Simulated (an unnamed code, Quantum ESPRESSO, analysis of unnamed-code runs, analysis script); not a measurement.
**V_O in Na2MoO4 (Fd-3m): levels and formation energies (Quantum ESPRESSO)**

At which Fermi levels does V_O in Na2MoO4 (Fd-3m) change its charge? Model: a cell of 56 host atoms with 1 O taken out.

Main program and level: Quantum ESPRESSO 7.5; Quantum ESPRESSO plane-wave DFT, PBEsol, GBRV 1.5 PBEsol potentials.

### Step 1. The structure

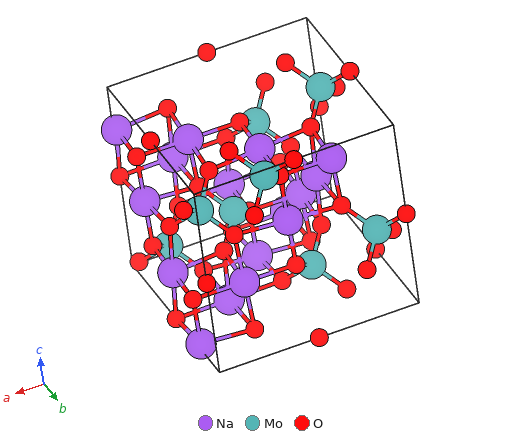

Start, viewed from a free direction; sodium purple, molybdenum teal, oxygen red. Bonds to atoms that aren't drawn are left out. Some periodic images of atoms are drawn too.

The cell holds 55 atoms: 16 Na, 8 Mo and 31 O. Cell: a = 9.086 Å, b = 9.086 Å, c = 9.086 Å, α = 90.0°, β = 90.0°, γ = 90.0°. It derives from Na2MoO4 (space group Fd-3m). Nearest the centre at fractional (0.387, 0.613, 0.613): Mo20 at 1.77 Å, Na2 at 2.39 Å, Na14 at 2.39 Å, Na10 at 2.39 Å, O38 at 2.90 Å, O48 at 2.90 Å, O35 at 2.90 Å, O25 at 3.22 Å.

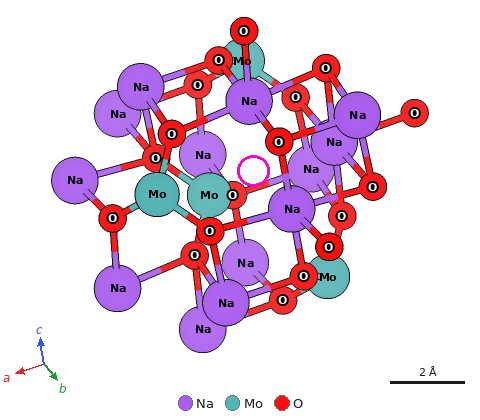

The atoms within 5 Å of the centre. A ring marks the centre wherever it is empty.

As a file:

```
CELL_PARAMETERS angstrom
9.08573 0.00000 0.00000
0.00000 9.08573 0.00000
0.00000 0.00000 9.08573
ATOMIC_POSITIONS crystal
Na 0.12500 0.12500 0.12500
Na 0.12500 0.62500 0.62500
Na 0.62500 0.12500 0.62500
Na 0.62500 0.62500 0.12500
Na 0.12500 0.37500 0.37500
Na 0.12500 0.87500 0.87500
Na 0.62500 0.37500 0.87500
Na 0.62500 0.87500 0.37500
Na 0.37500 0.37500 0.12500
Na 0.37500 0.87500 0.62500
Na 0.87500 0.37500 0.62500
Na 0.87500 0.87500 0.12500
Na 0.37500 0.12500 0.37500
Na 0.37500 0.62500 0.87500
Na 0.87500 0.12500 0.87500
Na 0.87500 0.62500 0.37500
Mo 0.00000 0.00000 0.50000
Mo 0.00000 0.50000 0.00000
Mo 0.50000 0.00000 0.00000
Mo 0.50000 0.50000 0.50000
Mo 0.25000 0.25000 0.75000
Mo 0.25000 0.75000 0.25000
Mo 0.75000 0.25000 0.25000
Mo 0.75000 0.75000 0.75000
O 0.36276 0.36276 0.86276
O 0.36276 0.86276 0.36276
O 0.86276 0.36276 0.36276
O 0.86276 0.86276 0.86276
O 0.38724 0.11276 0.11276
O 0.88724 0.11276 0.61276
O 0.88724 0.61276 0.11276
O 0.11276 0.11276 0.38724
O 0.11276 0.61276 0.88724
O 0.61276 0.11276 0.88724
O 0.61276 0.61276 0.38724
O 0.11276 0.38724 0.11276
O 0.11276 0.88724 0.61276
O 0.61276 0.38724 0.61276
O 0.61276 0.88724 0.11276
O 0.13724 0.13724 0.86276
O 0.13724 0.63724 0.36276
O 0.63724 0.13724 0.36276
O 0.63724 0.63724 0.86276
O 0.13724 0.36276 0.63724
O 0.13724 0.86276 0.13724
O 0.63724 0.36276 0.13724
O 0.63724 0.86276 0.63724
O 0.38724 0.38724 0.38724
O 0.38724 0.88724 0.88724
O 0.88724 0.38724 0.88724
O 0.88724 0.88724 0.38724
O 0.36276 0.13724 0.63724
O 0.36276 0.63724 0.13724
O 0.86276 0.13724 0.13724
O 0.86276 0.63724 0.63724
```

Known beforehand: the electronic dielectric constant, 2.94, and the static one, 6.43, computed on the host (DFPT, PBEsol (unnamed code)).

The cell's shortest repeat is 9.1 Å.

### Step 2. Quantum ESPRESSO: the charge states

Each charge needs its own total energy at its own relaxed structure. Quantum ESPRESSO starts from the structures that the unnamed code relaxed in the same cell. A uniform background keeps charged cells neutral.

Method: Quantum ESPRESSO plane-wave DFT, PBEsol, GBRV 1.5 PBEsol potentials. One state in full; the table below says how the others differ.

pw.in reads:

```
&CONTROL
  calculation = 'relax'
  prefix = 'pwscf'
  outdir = './tmp'
  pseudo_dir = './pseudo'
  tprnfor = .true.
  disk_io = 'low'
  nstep = 70
  forc_conv_thr = 0.00078
  etot_conv_thr = 0.0001
/
&SYSTEM
  ibrav = 0
  nat = 55
  ntyp = 3
  ecutwfc = 40
  ecutrho = 324
  nbnd = 225
  occupations = 'fixed'
  nspin = 2
  starting_magnetization(1) = 0.0556
  starting_magnetization(2) = 0.0357
  starting_magnetization(3) = 0.0833
  tot_magnetization = 1
  tot_charge = 1
  nosym = .true.
/
&ELECTRONS
  conv_thr = 6d-08
  electron_maxstep = 100
  mixing_beta = 0.3
/
&IONS
  ion_dynamics = 'bfgs'
/
ATOMIC_SPECIES
Na    22.9898 na_pbesol_v1.5.uspp.F.UPF
Mo    95.9500 mo_pbesol_v1.uspp.F.UPF
O     15.9990 o_pbesol_v1.2.uspp.F.UPF
CELL_PARAMETERS angstrom
   9.0857303839    0.0000000000    0.0000000000
   0.0000000000    9.0857303839    0.0000000000
   0.0000000000    0.0000000000    9.0857303839
ATOMIC_POSITIONS crystal
Na     0.1241376640    0.1255426647    0.1261911472
Na     0.1010713505    0.6314568456    0.6321195813
[... 7 atom lines left out ...]
Na     0.3679275081    0.8982890951    0.6321060761
[... 3 atom lines left out ...]
Na     0.3679191222    0.6314527457    0.8989388902
[... 5 atom lines left out ...]
Mo     0.5168502305    0.4825339639    0.4832169701
[... 5 atom lines left out ...]
O      0.3657206396    0.8577063987    0.3756057183
[... 8 atom lines left out ...]
O      0.6192500118    0.6083786983    0.3808334107
[... 2 atom lines left out ...]
O      0.6192623009    0.3801453075    0.6090495558
[... 2 atom lines left out ...]
O      0.1417044672    0.6337099308    0.3756095558
[... 1 atom line left out ...]
O      0.6243571181    0.6336695601    0.8582612945
O      0.1416774051    0.3749394266    0.6343752048
[... 2 atom lines left out ...]
O      0.6243659889    0.8576063317    0.6343247399
O      0.3909938113    0.3801715764    0.3808308793
[... 6 atom lines left out ...]
O      0.8496960102    0.6337386198    0.6344030654
K_POINTS crystal
1
0.25 0.25 0.25 1.0
```

pp_potential.in reads:

```
&INPUTPP
  prefix = 'pwscf'
  outdir = './tmp'
  filplot = 'potential.dat'
  plot_num = 11
/
&PLOT
  nfile = 1
  filepp(1) = 'potential.dat'
  iflag = 3
  output_format = 6
  fileout = 'potential.cube'
/
```

Started as:

```console
$ OMP_NUM_THREADS=1 mpirun -n 2 pw.x -in pw.in > pw.out
$ OMP_NUM_THREADS=1 mpirun -n 2 pp.x -in pp_potential.in > pp_potential.out
```

Log:

```text
[shortened: banners, details of potentials and solvers, and blank lines are left out]
     Message from routine setup:
     the system is metallic, specify occupations
     bravais-lattice index     =            0
     lattice parameter (alat)  =      17.1695  a.u.
     unit-cell volume          =    5061.4638 (a.u.)^3
     number of atoms/cell      =           55
     number of atomic types    =            3
     number of electrons       =       441.00 (up: 221.00, down: 220.00)
     number of Kohn-Sham states=          225
     kinetic-energy cutoff     =      40.0000  Ry
     charge density cutoff     =     324.0000  Ry
     scf convergence threshold =      6.0E-08
     mixing beta               =       0.3000
     number of iterations used =            8  plain     mixing
     energy convergence thresh.=      1.0E-04
     force convergence thresh. =      7.8E-04
     Exchange-correlation= SLA  PW   PSX  PSC
                           (   1   4  10   8   0   0   0)
     nstep                     =           70
     crystal axes: (cart. coord. in units of alat)
               a(1) = (   1.000000   0.000000   0.000000 )
               a(2) = (   0.000000   1.000000   0.000000 )
               a(3) = (   0.000000   0.000000   1.000000 )
     PseudoPot. # 1 for Na read from file:
     na_pbesol_v1.5.uspp.F.UPF
     Pseudo is Ultrasoft, Zval =  9.0
[...]
PseudoPot. # 2 for Mo read from file:
     mo_pbesol_v1.uspp.F.UPF
     Pseudo is Ultrasoft + core correction, Zval = 14.0
[...]
PseudoPot. # 3 for O  read from file:
     o_pbesol_v1.2.uspp.F.UPF
[...]
number of scf cycles    =   1
     number of bfgs steps    =   0
     energy             new  =   -3640.5242663835 Ry
     new trust radius        =       0.0028255289 bohr
[...]
ATOMIC_POSITIONS (crystal)
Na               0.1241385519        0.1255437537        0.1261925186
[...]
Self-consistent Calculation
     iteration #  1     ecut=    40.00 Ry     beta= 0.30
     total energy              =   -3640.52428519 Ry
     estimated scf accuracy    <       0.00001188 Ry
     total magnetization       =     1.00 Bohr mag/cell
[...]
iteration #  6     ecut=    40.00 Ry     beta= 0.30
[...]
k = 0.2500 0.2500 0.2500 ( 21641 PWs)   bands (ev):
   -56.7148 -56.1753 -56.1741 -56.1740 -56.1163 -56.1155 -56.1155 -56.0756
[...]
k = 0.2500 0.2500 0.2500 ( 21641 PWs)   bands (ev):
   -56.3385 -56.1753 -56.1742 -56.1741 -56.1162 -56.1154 -56.1154 -56.0768
[...]
highest occupied, lowest unoccupied level (ev):     5.3469    6.6306
!    total energy              =   -3640.52428694 Ry
     estimated scf accuracy    <       0.00000002 Ry
[...]
total magnetization       =     1.00 Bohr mag/cell
     absolute magnetization    =     1.13 Bohr mag/cell
     convergence has been achieved in   6 iterations
     Forces acting on atoms (cartesian axes, Ry/au):
     atom    1 type  1   force =     0.00000122   -0.00000812   -0.00000409
[...]
Total force =     0.003618     Total SCF correction =     0.000189
[...]
bfgs converged in   2 scf cycles and   1 bfgs steps
[...]
End of BFGS Geometry Optimization
     Final energy             =   -3640.5242869408 Ry
[...]
ATOMIC_POSITIONS (crystal)
Na               0.1241385519        0.1255437537        0.1261925186
[...]
JOB DONE.
```

Run time: 12 min. Hardware: 2 MPI ranks of Arm Neoverse V2, shared host; peak memory 2.3 GiB; 23 min of CPU time.

The runs, on 2 MPI ranks of Arm Neoverse V2, shared host:

| charge | moment held (μB) | k-points | occupations | outcome | force calls | largest force component (eV/Å) | time |
| --- | --- | --- | --- | --- | --- | --- | --- |
| 0 | no spin | one point at (¼, ¼, ¼) | fixed | converged | 2 | 0.018 | 6 min |
| +1 | 1 | one point at (¼, ¼, ¼) | fixed | converged | 2 | 0.019 | 12 min |
| −1 | 1 | one point at (¼, ¼, ¼) | fixed | converged | 2 | 0.020 | 18 min |
| +2 | no spin | one point at (¼, ¼, ¼) | fixed | converged | 3 | 0.018 | 8 min |

### Step 3. Corrections and levels

A charged cell interacts with its periodic copies and the background. The energy of a point charge, screened by the host's static dielectric constant, removes the leading part. The potential at far atoms (Gaussian weight of 0.7 Å), less the host's and less the model's, gives a shift, which enters times the charge.

The host is the defect-free supercell at the same k-points; band edges come from the unit cell, dense mesh. Chemical potentials: Mo (bcc), Na (bcc) and O (O2 molecule), in the same program.

Quantum ESPRESSO, by state, in eV:

| charge | moment (μB) | energy over the host, electrons at the valence top | point-charge term | shift at far sites | its spread | correction |
| --- | --- | --- | --- | --- | --- | --- |
| −1 | 1 | 445.931 | 0.350 | 0.002 | 0.051 | 0.348 |
| 0 | 0 | 441.657 | 0.000 | -0.103 | 0.055 | 0.000 |
| +1 | 1 | 439.101 | 0.350 | -0.132 | 0.033 | 0.218 |
| +2 | 0 | 436.094 | 1.399 | -0.225 | 0.180 | 0.949 |

Potentials at atomic sites for charge −1, some of the atoms:

| atom | distance from the model charge, at the starting site (Å) | potential less the host's (eV) | point-charge model (eV) |
| --- | --- | --- | --- |
| Mo20 | 2.164 | 1.833 | 0.363 |
| Na2 | 2.480 | -0.386 | 0.246 |
| O38 | 3.006 | 0.724 | 0.100 |
| O41 | 3.212 | -0.050 | 0.059 |
| O25 | 3.223 | -0.084 | 0.057 |
| O33 | 3.501 | -0.091 | 0.012 |
| Mo21 | 3.721 | -0.058 | -0.010 |
| Na7 | 3.852 | -0.063 | -0.040 |
| O53 | 4.326 | -0.072 | -0.023 |
| Na13 | 4.902 | -0.070 | -0.082 |
| Na4 | 4.936 | -0.105 | -0.083 |
| Mo19 | 5.063 | -0.145 | -0.122 |
| O45 | 5.375 | -0.116 | -0.130 |
| O27 | 5.426 | -0.063 | -0.130 |
| O51 | 5.560 | -0.155 | -0.130 |
| O32 | 5.563 | -0.158 | -0.131 |
| O30 | 6.404 | -0.148 | -0.144 |
| Na1 | 6.681 | -0.232 | -0.173 |
| O54 | 7.432 | -0.063 | -0.197 |

Levels between the charges obtained, the lowest state of each, in eV from the valence top:

| level | corrected | uncorrected |
| --- | --- | --- |
| (+2/+1) | 2.276 | 3.007 |
| (+1/0) | 2.338 | 2.556 |
| (0/−1) | 4.623 | 4.275 |

Chemical potentials of the elements' reference phases in the same program. Formation energy by charge state (elemental references; gap 4.46 eV):

| charge | at valence top (eV) | at conduction bottom (eV) | correction included (eV) |
| --- | --- | --- | --- |
| +2 | 0.59 | 9.51 | 0.95 |
| +1 | 2.87 | 7.33 | 0.22 |
| 0 | 5.21 | 5.21 | 0.00 |
| −1 | 9.83 | 5.37 | 0.35 |

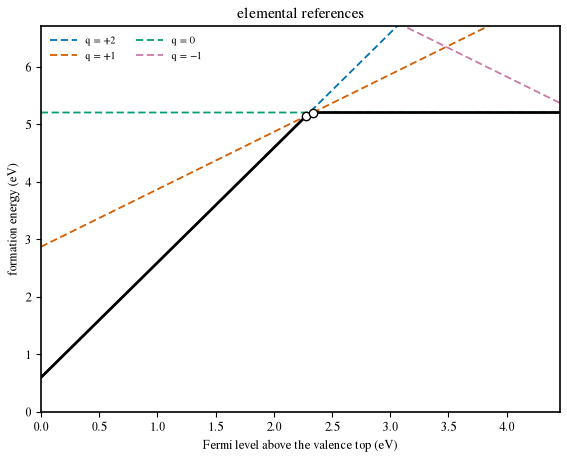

Formation energy against Fermi level; the thick line follows the lowest charge state and circles mark the transition levels.

### Step 4. What came out

| Item | Value |
| --- | --- |
| gap of the host | 4.46 eV |
| level (plus 2/plus 1) | 2.28 eV above the valence top |
| level (plus 1/0) | 2.34 eV above the valence top |
| formation energy at charge plus 2, Fermi level at the valence top, the exchanged atoms from their elements | 0.59 eV |
| formation energy at charge plus 1, Fermi level at the valence top, the exchanged atoms from their elements | 2.87 eV |
| formation energy at charge 0, Fermi level at the valence top, the exchanged atoms from their elements | 5.21 eV |

**Reading.** With Quantum ESPRESSO, V_O has (+2/+1) at 2.28 and (+1/0) at 2.34 eV above the valence top, in a gap of 4.46 eV (charges −1 to +2 were run). The largest correction, 0.949 eV at charge +2, is 1.399 eV from the point charge and -0.450 eV from the shift. Of the steps between neighbouring charges, (0/−1) (4.62 eV) lies outside the gap. Where such a step puts a carrier into a host band, it costs more at these k-points than at the band edge (no band-filling term is applied), and its value means little; where the carrier stays bound, the too small gap or a large relaxation puts the step outside. The largest move off an ideal site is 0.3 Å at charge +1 and 2.9 Å at +2; each charge was relaxed from one start, so a lower structure may have been missed. The potential shift scatters over the far sites; times the charge that is up to 0.36 eV, a measure of how far the corrections hold. The elemental reference is the O2 molecule, taken at 0 K, with no correction of the binding and no zero-point energy. Limits: one k-point off the zone centre stands for the whole zone; PBEsol makes the gap too small and tends to spread out bound carriers.

[Logs are printed without paths, hosts, clocks, repeated set-up lines and the standing remarks that a program may print on its own settings, such as how far it seeks lower states.]

[Hosts, paths, dates, database ids (printed as entryN), source tags and the programs' standing remarks are cut or masked in the printed files.]

[Where a table of states has a column of steps, it counts the stored structures, which are thinned; the runs took as many ionic steps or more.]

[For some hosts the program warned that the k-mesh of the response run may be too coarse for force constants and the static dielectric constant; such warnings are not shown here.]
